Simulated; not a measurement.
# Neighbours in AlNb₃, shell by shell

AlNb₃, cubic, space group Pm3̄n (No. 223); a = 5.196 Å. Cell and atoms were relaxed with PBE.

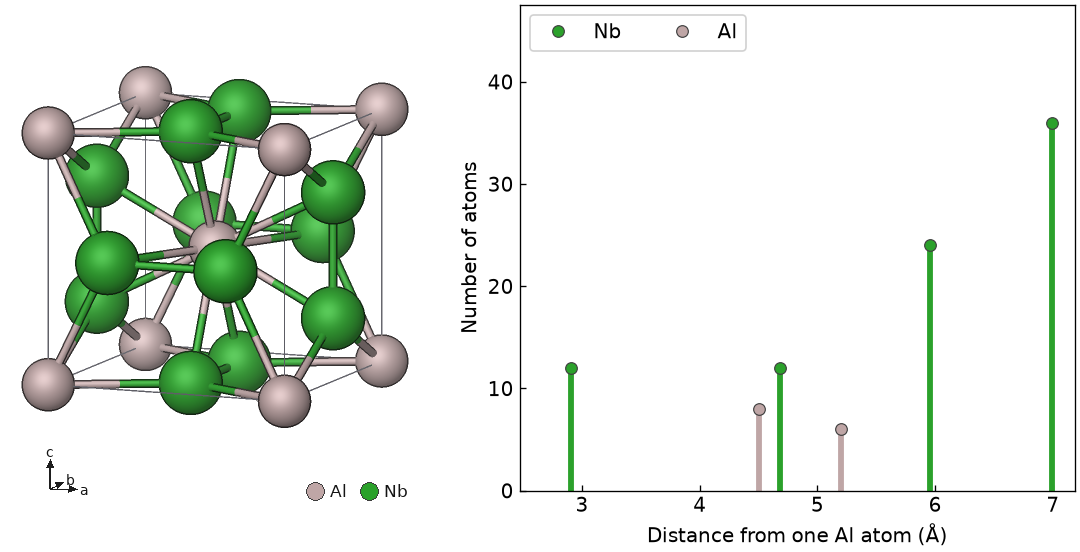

Counting outward from one Al, the atoms come in shells: 12 Nb at 2.90 Å, 8 Al at 4.50 Å, 12 Nb at 4.68 Å and 6 Al at 5.20 Å. A pair distribution function has its peaks at these distances, each broadened by the atoms' motion. The nearest other Al atoms lie 4.50 Å away, 1.55 times as far as the first shell.

```
distance (Å)  element  atoms
       2.905       Nb     12
       4.500       Al      8
       4.684       Nb     12
       5.196       Al      6
       5.953       Nb     24
       6.996       Nb     36
```

Cost of the run (cell relaxation, PBE, Nb3Al, 8 atoms, k-mesh 6×6×6, cutoff 420 eV): 4 s of wall time on 8 threads of Intel Xeon 6975P-C (Granite Rapids), shared host.
